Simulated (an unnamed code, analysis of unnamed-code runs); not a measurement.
**monolayer YCl3 with Re_Y**

We look for the structure, spin, formation energy and gap states of neutral Re_Y in monolayer YCl3. Model: a cell of 32 host atoms with 1 Y taken out and 1 Re put in.

Calculated with the unnamed code; plane-wave PAW DFT, PBE; supercells relaxed in a periodic cell with vacuum, the primitive cell and the final single points with the Coulomb interaction cut along the normal.

**1. The starting structure**

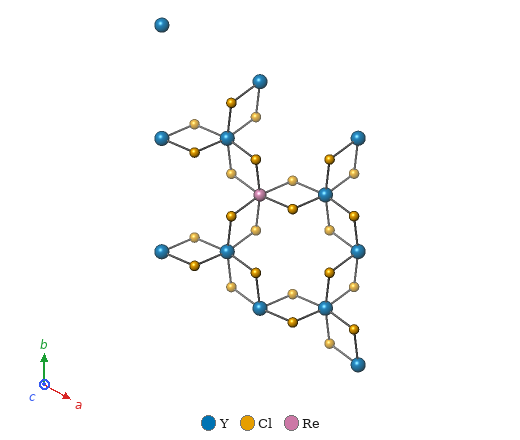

The cell as given, from above (yttrium blue, chlorine orange, rhenium pink). Bonds to atoms that aren't drawn are left out. Some periodic images of atoms are drawn too.

The cell holds 32 atoms: 7 Y, 24 Cl and 1 Re. Its edges and angles: a = 13.959 Å, b = 13.959 Å, c = 33.000 Å, α = 90.0°, β = 90.0°, γ = 119.9°. It derives from YCl3 (YCl3 monolayer (from C2/m)), repeated 2×2×1. Vacuum lies along c. Nearest the centre at fractional (0.519, 0.352, 0.500): Re18 at 0.00 Å, Cl6 at 2.66 Å, Cl27 at 2.66 Å, Cl23 at 2.66 Å, Cl20 at 2.66 Å, Cl32 at 2.66 Å, Cl5 at 2.66 Å, Y9 at 4.03 Å.

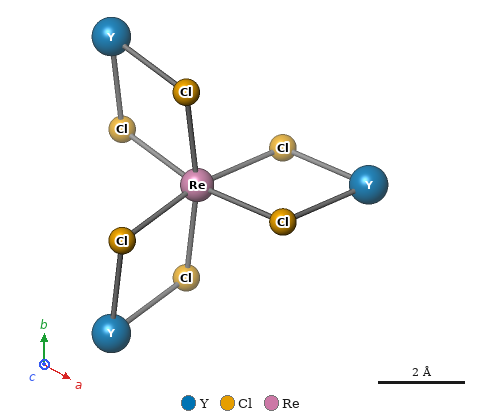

The atoms within 5 Å of the centre.

As a file:

```xyz
32
Lattice="13.9585 -0.0168 0.0000 -6.9537 12.1032 0.0000 0.0000 0.0000 33.0000" Properties=species:S:1:pos:R:3
Y     4.7853    0.2248   16.5000
Y    -2.1838    4.2638   16.5000
Cl   -0.0142   -0.0245   17.9989
Cl   -0.0028    4.5150   17.9981
Cl    3.9189    2.2421   17.9981
Cl    2.6156    4.5131   15.0011
Cl   -1.3175    2.2465   15.0019
Cl    2.6042   -0.0264   15.0019
Y     1.3084    6.2764   16.5000
Y    -5.6607   10.3154   16.5000
Cl   -3.4910    6.0271   17.9989
Cl   -3.4796   10.5666   17.9981
Cl    0.4421    8.2937   17.9981
Cl   -0.8612   10.5647   15.0011
Cl   -4.7943    8.2981   15.0019
Cl   -0.8726    6.0252   15.0019
Y    11.7645    0.2164   16.5000
Re    4.7954    4.2554   16.5000
Cl    6.9650   -0.0329   17.9989
Cl    6.9765    4.5066   17.9981
Cl   10.8982    2.2337   17.9981
Cl    9.5949    4.5047   15.0011
Cl    5.6618    2.2381   15.0019
Cl    9.5835   -0.0348   15.0019
Y     8.2877    6.2680   16.5000
Y     1.3186   10.3070   16.5000
Cl    3.4882    6.0187   17.9989
Cl    3.4997   10.5582   17.9981
Cl    7.4213    8.2853   17.9981
Cl    6.1181   10.5563   15.0011
Cl    2.1849    8.2897   15.0019
Cl    6.1066    6.0168   15.0019
```

The cell's shortest repeat is 14.0 Å.

**2. The perfect sheet**

One layer is cut from the bulk crystal and relaxed, atoms and in-plane cell, with the Coulomb interaction cut along the normal so that the layer doesn't feel its images.

cell/input.yaml

```yaml
crystal:
  lattice:
    - [6.900181, 0.0, 0.0]
    - [-3.430243, 5.987147, 0.0]
    - [0.0, 0.0, 26.970055]
  atoms:
    - { symbol: "Y", position: [0.705377, 0.037377, 0.5] }
    - { symbol: "Y", position: [0.037377, 0.705377, 0.5] }
    - { symbol: Cl, position: [0.0, 0.0, 0.5550621] }
    - { symbol: Cl, position: [0.3833346, 0.7413346, 0.5535016] }
    - { symbol: Cl, position: [0.7413346, 0.3833346, 0.5535016] }
    - { symbol: Cl, position: [0.742754, 0.742754, 0.4449379] }
    - { symbol: Cl, position: [0.0014194, 0.3594194, 0.4464984] }
    - { symbol: Cl, position: [0.3594194, 0.0014194, 0.4464984] }
  periodic: [true, true, false]
basis:
  ecutwfc: 420
  xc_grid: 2
hamiltonian:
  xc: pbe
kpoints:
  mp_grid: { grid: [6, 6, 1] }
scf:
  occupations: { method: fermi_dirac, width: 0.02 }
  max_iter: 60
relax:
  f_tol: 0.005
  max_steps: 60
  cell: {}
output:
  forces: true
checkpoint:
  write: "../cell.run"
  compress: false
  write_wavefunctions: false
  write_every: 100000
```

The run is started by

```bash
$ dft run input.yaml --threads 4 --pin off --max-ram 9420MiB --backend cpu --events-out ev --progress --plain --runs-dir out
```

Numbers of over 12 decimals in the logs are rounded to 6 here.

Output:

```text
[... repeated set-up lines and file paths are left out, and long positions are rounded to six places ...]
Warning: crystal.periodic: the lattice vector that does not repeat stood 0.000° off the slab's normal, 26.970 Å along it as the deck builds it. [...]
crystal.periodic: the lattice vector that does not repeat stood 0.000° off the slab's normal, 26.970 Å along it as the deck builds it. [...]
Engine: dft, aarch64-unknown-linux-gnu
Pseudopotentials: kind: paw
Pseudopotential: Y, paw, valence charge 11, recommended cutoff 420 eV (normal), Y.paw
Pseudopotential: Cl, paw, valence charge 7, recommended cutoff 420 eV (normal), Cl.paw
Functional definition: PBE
  parameter kappa = 0.804
  parameter beta = 0.066725
  exchange = pbe_x(kappa = kappa, mu = beta*pi^2/3)
  correlation = pbe_c(beta = beta)
Crystal: 8 atoms, lattice volume = 1228.635 Å³
Basis set: ecut = 420 eV, 24027 PW (Γ), exchange–correlation on 96×96×400 points (8 copies of the dense FFT grid, shifted against one another)
Bands: 40, of which v1, the nominal top of the filled ones, is band 32 counted from 1 (31 counted from 0)
Symmetry: 4 space group operations
Space group: C2/m (ITA 12), of the structure as read, at distance tolerance 1.1e-4 Å
k-points: 13 of 36
Non-local potential: Y, projectors of the file, l = 0: 3, l = 1: 2, l = 2: 2, l = 3: 1
Non-local potential: Cl, projectors of the file, l = 0: 2, l = 1: 2, l = 2: 2
PAW form: soft (Blöchl's): semilocal exchange-correlation on the pseudo side does not see the compensation charge
PAW one-centre angular grid: Y, 590 points (default); XC on 64 Gauss nodes
PAW one-centre angular grid: Cl, 110 points (default); XC on 64 Gauss nodes
Initial density: superposition of atomic densities (neutral atoms: chi_scale 0, normalization atom), corrected by the library's trained network
Initial wavefunctions: pseudopotential atomic-orbital guess
Functional: x = pbe(κ = 0.804, μ = 0.219515), c = pbe(β = 0.066725)
SCF iter   1: F=—  HF=-14192.756429 eV  |F-HF|=—  |Δ(HF+E_count)|=         —  Δρ=3.59e-4  dr2=1.63e-3  ethr=1.77e-3  ⟨swp⟩=11.2  Hψ=3162  notcnv=0
preconditioner: auto → Resta (q_TF=auto, 1.667 Å⁻¹)  ε∞=1.6  [insulator: Δε(μ)=4.999 eV  Ē_g=9.860 eV  σ=0.020 eV  W_gap=1.00  n_scr=92 (ndim 8)  ℏωp=7.3 eV  f_vac=0.781  D(μ)=0.00/eV (n_scr^D=0)  ε∞_Penn≈1.6  vacuum switching on, ρ_ref=7.1e-3 e/Å³]
SCF iter   2: F=—  HF=-14192.756022 eV  |F-HF|=—  |Δ(HF+E_count)|=   4.08e-4  Δρ=1.75e-4  dr2=3.21e-4  ethr=2.55e-6  ⟨swp⟩=3.5  Hψ=1402  notcnv=0  defer=26
SCF iter   3: F=—  HF=-14192.756255 eV  |F-HF|=—  |Δ(HF+E_count)|=   2.33e-4  Δρ=8.60e-5  dr2=6.63e-5  ethr=5.02e-7  ⟨swp⟩=2.6  Hψ=951  notcnv=0  defer=26
[...]
relax step   5: F+E_penalty+E_count = -14192.84149476 eV  Δ(F+E_penalty+E_count) = -7.872e-5 eV  max|allowed force component| = 3.168e-3 eV/Å  Δτ_max = 0.0000 Å  P = -0.004 N/m  Ω = 1255.223 Å³  fix = [c, alpha, beta]  reactions: c -0.000 N/m; alpha -0.000, beta -0.000 N/m/rad  stress off target by 6.73e-3 N/m on what of the cell is left free  SCF on the basis re-selected at this cell (its energy is not comparable with the rows above)  (5 SCF iters)
basis re-selected at this cell: Δ(F+E_penalty+E_count) = -7.872e-5 eV, ΔP = +0.000 N/m vs the last step (what re-selecting the basis moved, of the pressure what is left beyond the Pulay correction that the steps carried, after the strain that the cell walked [...]
SCF converged after 5 iterations
Free energy (F): -14192.841495 eV
Harris-Foulkes:  -14192.841495 eV  (|F-HF|=5.12e-9)
Internal energy: -14192.841495 eV  (E = F + TS)
E sigma→0 (E₀):  -14192.841495 eV
Fermi energy:    -5.825689 eV
--- Per-component energies (eV) ---
  E_band       = -1123.382631
  E_kinetic    = 1573.534308
  E_local      = -55422.511998  (includes V_loc(G=0)·N_el)
  E_nonlocal   = 269.291400
  E_hartree    = 26837.196034
  E_xc         = -990.342138
  E_vxc        = -1131.121629  (∫ρ·V_xc dr)
  E_paw        = -9605.983204  (= ΣΔE_a)
  E_vpaw       = -86.967737  (= ΣTr[D̂ρ^β])
  E_aug_tail   = 0.000545  (compensation charges beyond the density's cutoff)
  E_ewald      = 23145.973558
  E_smearing   = -0.000000  (= −TS)
  E_closure    = -0.000000  (closes the sum)
  Σ components = -14192.841495   (vs F -14192.841495, Δ=0.00e0)
--- Forces (eV/Å), atoms counted from 1 ---
  atom   1  Y      0.00023994    -0.00013906     0.00000000
  atom   2  Y     -0.00023994     0.00013906     0.00000000
  atom   3  Cl    -0.00057646    -0.00099464    -0.00241855
  atom   4  Cl    -0.00123493     0.00155696    -0.00316803
  atom   5  Cl     0.00196485    -0.00029752    -0.00316803
  atom   6  Cl     0.00057646     0.00099464     0.00241855
  atom   7  Cl    -0.00196485     0.00029752     0.00316803
  atom   8  Cl     0.00123493    -0.00155696     0.00316803
  max |Σ_I F_I| component: 0.00e0 eV/Å
--- 2D stress c σ (N/m, compression-positive) ---
       -0.002340      -0.002542       0.000000
       -0.002542      -0.005253       0.000000
        0.000000       0.000000      -0.000000
  P = ½ c Tr σ = -0.0038 N/m
--- Relaxed structure (4 steps of the walk, 4 accepted, 1 SCFs on fresh bases) ---
  F+E_penalty+E_count = -14192.84149476 eV   max|allowed force component| = 3.168e-3 eV/Å   (the final SCF, on the basis selected at the relaxed cell)
  cell:  # Å, volume = 1255.2229 Å³
    - [6.979256, -0.00839215, 0]
    - [-3.476835, 6.051587, 0]
    - [0, 0, 29.740111461662]
  atoms:
    - { symbol: Y, position: [0.704632, 0.038122, 0.453429] }
    - { symbol: Y, position: [0.038122, 0.704632, 0.453429] }
    - { symbol: Cl, position: [-0.004057, -0.004057, 0.503829] }
    - { symbol: Cl, position: [0.371534, 0.746597, 0.503804] }
    - { symbol: Cl, position: [0.746597, 0.371534, 0.503804] }
    - { symbol: Cl, position: [0.746811, 0.746811, 0.403029] }
    - { symbol: Cl, position: [-0.003843, 0.371220, 0.403054] }
    - { symbol: Cl, position: [0.371220, -0.003843, 0.403054] }
```

It took 51 s on 4 threads of Arm Neoverse V1, shared host; peak memory 1.9 GiB; 3.3 min of CPU time.

The in-plane vectors went from 6.900 and 6.900 Å, as in the bulk, to 6.979 and 6.979 Å; the layer is 3.00 Å thick between its outer atoms.

**3. Does the sheet stay flat and symmetric?**

The defect-free supercell is relaxed from atoms displaced by 0.08 Å at random. A buckling or a charge-density wave of the sheet itself would otherwise be counted to the defect.

pristine.relax/input.yaml

```yaml
crystal:
  lattice:
    - [13.9585118253, -0.0167843072, 0.0]
    - [-6.9536694176, 12.1031737871, 0.0]
    - [0.0, 0.0, 15.0]
  atoms:
    - { symbol: "Y", position: [0.352316121, 0.019060879, 0.5] }
    - { symbol: "Y", position: [0.019060879, 0.352316121, 0.5] }
    - { symbol: Cl, position: [-0.0020282983, -0.0020282983, 0.5999265793] }
    - { symbol: Cl, position: [0.1857672228, 0.3732984187, 0.599876373] }
    - { symbol: Cl, position: [0.3732984187, 0.1857672228, 0.599876373] }
    - { symbol: Cl, position: [0.3734052983, 0.3734052983, 0.4000734207] }
    - { symbol: Cl, position: [-0.0019214187, 0.1856097772, 0.400123627] }
    - { symbol: Cl, position: [0.1856097772, -0.0019214187, 0.400123627] }
    - { symbol: "Y", position: [0.352316121, 0.519060879, 0.5] }
    - { symbol: "Y", position: [0.019060879, 0.852316121, 0.5] }
    - { symbol: Cl, position: [-0.0020282983, 0.4979717017, 0.5999265793] }
    - { symbol: Cl, position: [0.1857672228, 0.8732984187, 0.599876373] }
    - { symbol: Cl, position: [0.3732984187, 0.6857672228, 0.599876373] }
    - { symbol: Cl, position: [0.3734052983, 0.8734052983, 0.4000734207] }
    - { symbol: Cl, position: [-0.0019214187, 0.6856097772, 0.400123627] }
    - { symbol: Cl, position: [0.1856097772, 0.4980785813, 0.400123627] }
    - { symbol: "Y", position: [0.852316121, 0.019060879, 0.5] }
    - { symbol: "Y", position: [0.519060879, 0.352316121, 0.5] }
    - { symbol: Cl, position: [0.4979717017, -0.0020282983, 0.5999265793] }
    - { symbol: Cl, position: [0.6857672228, 0.3732984187, 0.599876373] }
    - { symbol: Cl, position: [0.8732984187, 0.1857672228, 0.599876373] }
    - { symbol: Cl, position: [0.8734052983, 0.3734052983, 0.4000734207] }
    - { symbol: Cl, position: [0.4980785813, 0.1856097772, 0.400123627] }
    - { symbol: Cl, position: [0.6856097772, -0.0019214187, 0.400123627] }
    - { symbol: "Y", position: [0.852316121, 0.519060879, 0.5] }
    - { symbol: "Y", position: [0.519060879, 0.852316121, 0.5] }
    - { symbol: Cl, position: [0.4979717017, 0.4979717017, 0.5999265793] }
    - { symbol: Cl, position: [0.6857672228, 0.8732984187, 0.599876373] }
    - { symbol: Cl, position: [0.8732984187, 0.6857672228, 0.599876373] }
    - { symbol: Cl, position: [0.8734052983, 0.8734052983, 0.4000734207] }
    - { symbol: Cl, position: [0.4980785813, 0.6856097772, 0.400123627] }
    - { symbol: Cl, position: [0.6856097772, 0.4980785813, 0.400123627] }
basis:
  ecutwfc: 420
  xc_grid: 2
hamiltonian:
  xc: pbe
kpoints:
  mp_grid: { grid: [1, 1, 1] }
scf:
  occupations: { method: fermi_dirac, width: 0.01 }
  max_iter: 60
output:
  forces: true
relax:
  f_tol: 0.015
  max_steps: 100
  random_displacement: { amplitude: 0.08, seed: 3615 }
```

Output:

```text
[...]
Crystal: 32 atoms, lattice volume = 2532.384 Å³
Basis set: ecut = 420 eV, 49549 PW (Γ), exchange–correlation on 192×192×216 points (8 copies of the dense FFT grid, shifted against one another)
Bands: 160, of which v1, the nominal top of the filled ones, is band 128 counted from 1 (127 counted from 0)
Symmetry: 1 space group operations
k-points: 1
[...]
SCF iter   1: F=—  HF=-56770.657721 eV  |F-HF|=—  |Δ(HF+E_count)|=         —  Δρ=5.12e-4  dr2=8.08e-3  ethr=1.77e-3  ⟨swp⟩=6.0  Hψ=592  notcnv=0  defer=7
[...]
SCF iter   6: F=-56770.674883 eV  HF=-56770.674883 eV  |F-HF|=2.43e-7  |Δ(HF+E_count)|=   5.52e-6  Δρ=1.76e-6  dr2=1.39e-7  ethr=6.02e-10  ⟨swp⟩=2.0  Hψ=424  notcnv=0
SCF 1 converged in 6 iterations: F = -56770.674883 eV  dr2 = 1.39e-7
[...]
- { symbol: Cl, position: [-0.003053, -0.002053, 0.600114] }
    - { symbol: Cl, position: [0.185250, 0.373887, 0.600266] }
    - { symbol: Cl, position: [0.372487, 0.185709, 0.599911] }
    - { symbol: Cl, position: [0.372641, 0.373518, 0.400291] }
    - { symbol: Cl, position: [-0.002241, 0.186034, 0.400451] }
    - { symbol: Cl, position: [0.184522, -0.001994, 0.400152] }
    - { symbol: Y, position: [0.351888, 0.519335, 0.500285] }
    - { symbol: Y, position: [0.017972, 0.852342, 0.500060] }
    - { symbol: Cl, position: [-0.002760, 0.498311, 0.600030] }
    - { symbol: Cl, position: [0.184690, 0.873276, 0.599888] }
[...]
- { symbol: Y, position: [0.851649, 0.019474, 0.500093] }
    - { symbol: Y, position: [0.518277, 0.352209, 0.500045] }
[...]
- { symbol: Y, position: [0.851545, 0.519097, 0.499915] }
    - { symbol: Y, position: [0.518420, 0.852620, 0.500070] }
[...]
- { symbol: Cl, position: [0.872213, 0.685651, 0.599808] }
    - { symbol: Cl, position: [0.872512, 0.873695, 0.400138] }
    - { symbol: Cl, position: [0.497532, 0.685845, 0.400342] }
    - { symbol: Cl, position: [0.684755, 0.497794, 0.400026] }
[key lines of the parts left out:]
SCF converged after 5 iterations
Free energy (F): -56771.338140 eV
Fermi energy:    -2.204088 eV
```

Run time: 31 s. Hardware: 4 threads; peak memory 1.8 GiB.

At the zone centre alone the symmetric supercell lies within 1 meV an atom of the primitive cell's dense mesh.

It returns to the energy of the symmetric cell, so the symmetric sheet is kept as the host.

**4. Band edges against the vacuum level**

With the interaction cut along the normal, the potential far from the sheet is the zero of energy, so band edges and defect states of different cells share one scale, as long as a cell has no dipole along the normal.

host/input.yaml

```yaml
crystal:
  lattice:
    - [6.9792559126, -0.0083921536, 0.0]
    - [-3.4768347088, 6.0515868935, 0.0]
    - [0.0, 0.0, 33.0]
  atoms:
    - { symbol: "Y", position: [0.7046322419, 0.0381217581, 0.5] }
    - { symbol: "Y", position: [0.0381217581, 0.7046322419, 0.5] }
    - { symbol: Cl, position: [-0.0040565965, -0.0040565965, 0.5454211724] }
    - { symbol: Cl, position: [0.3715344456, 0.7465968374, 0.5453983513] }
    - { symbol: Cl, position: [0.7465968374, 0.3715344456, 0.5453983513] }
    - { symbol: Cl, position: [0.7468105965, 0.7468105965, 0.4545788276] }
    - { symbol: Cl, position: [-0.0038428374, 0.3712195544, 0.4546016487] }
    - { symbol: Cl, position: [0.3712195544, -0.0038428374, 0.4546016487] }
  periodic: [true, true, false]
basis:
  ecutwfc: 420
  xc_grid: 2
hamiltonian:
  xc: pbe
kpoints:
  mp_grid: { grid: [2, 2, 1] }
  band_path: { path: [VBM, CBM], npoints: 1 }
scf:
  occupations: { method: fixed }
  max_iter: 60
output:
  forces: true
  eigenvalues: true
  write_potential: true
  volumetric_format: npy
```

Output:

```text
[...]
Crystal: 8 atoms, lattice volume = 1392.811 Å³
Basis set: ecut = 420 eV, 27281 PW (Γ), exchange–correlation on 96×96×450 points (8 copies of the dense FFT grid, shifted against one another)
Bands: 40, of which v1, the nominal top of the filled ones, is band 32 counted from 1 (31 counted from 0)
Symmetry: 4 space group operations
[...]
k-points: 3 of 4
[...]
SCF iter   1: F=—  HF=-14192.834258 eV  |F-HF|=—  |Δ(HF+E_count)|=         —  Δρ=3.47e-4  dr2=1.61e-3  ethr=1.77e-3  ⟨swp⟩=6.3  Hψ=583  notcnv=0  defer=16
[...]
SCF iter   6: F=-14192.834544 eV  HF=-14192.834544 eV  |F-HF|=4.28e-8  |Δ(HF+E_count)|=   1.43e-6  Δρ=8.21e-7  dr2=1.80e-8  ethr=1.56e-10  ⟨swp⟩=28.7  Hψ=1338  notcnv=0
SCF 1 converged in 6 iterations: F = -14192.834544 eV  dr2 = 1.80e-8
[...]
NSCF: frozen V_eff on 13 k-points
[...]
WARN: The output density's exchange-correlation potential varies sharply where the density is thin. Do not read a vacuum level from v_tot or v_xc, or from such a field of the output density. [...]
SCF converged after 6 iterations
Free energy (F): -14192.834544 eV
[...]
Internal energy: -14192.834544 eV  (E = F + TS)
E sigma→0 (E₀):  -14192.834544 eV
Fermi energy:    -8.386608 eV
[...]
--- Forces (eV/Å), atoms counted from 1 ---
  atom   1  Y      0.00023313    -0.00013511     0.00000000
  atom   2  Y     -0.00023313     0.00013511    -0.00000000
  atom   3  Cl    -0.00035611    -0.00061444     0.00023309
  atom   4  Cl    -0.00101383     0.00117809    -0.00053735
  atom   5  Cl     0.00152621    -0.00029402    -0.00053735
  atom   6  Cl     0.00035611     0.00061444    -0.00023309
  atom   7  Cl    -0.00152621     0.00029402     0.00053735
  atom   8  Cl     0.00101383    -0.00117809     0.00053735
  max |Σ_I F_I| component: 0.00e0 eV/Å
--- Band table (eV) ---
[...]
[... further k-points left out ...]
```

Wall time 27 s (4 threads); peak memory 1.6 GiB.

In the SCF lines HF is the Harris–Foulkes energy and dr2 the Hartree energy of the density residual, in eV; the loop may stop once dr2 is under the threshold and the program's other checks hold. Hψ counts applications of the Hamiltonian.

The band edges were searched for over the zone, on the density of this mesh. The valence top lies 8.39 eV and the conduction bottom 3.27 eV below the vacuum level: a gap of 5.12 eV.

(Continued in part 2 of 3.)

[Logs are printed without paths, hosts, clocks, repeated set-up lines and the standing remarks that a program may print on its own settings, such as how far it seeks lower states.]

[Hosts, paths, dates, database ids (printed as entryN), source tags and the programs' standing remarks are cut or masked in the printed files.]

[Maps of the electrostatic potential energy from the unnamed code leave out the sawtooth potential of an applied field or a dipole correction, so their vacuum need not be flat.]
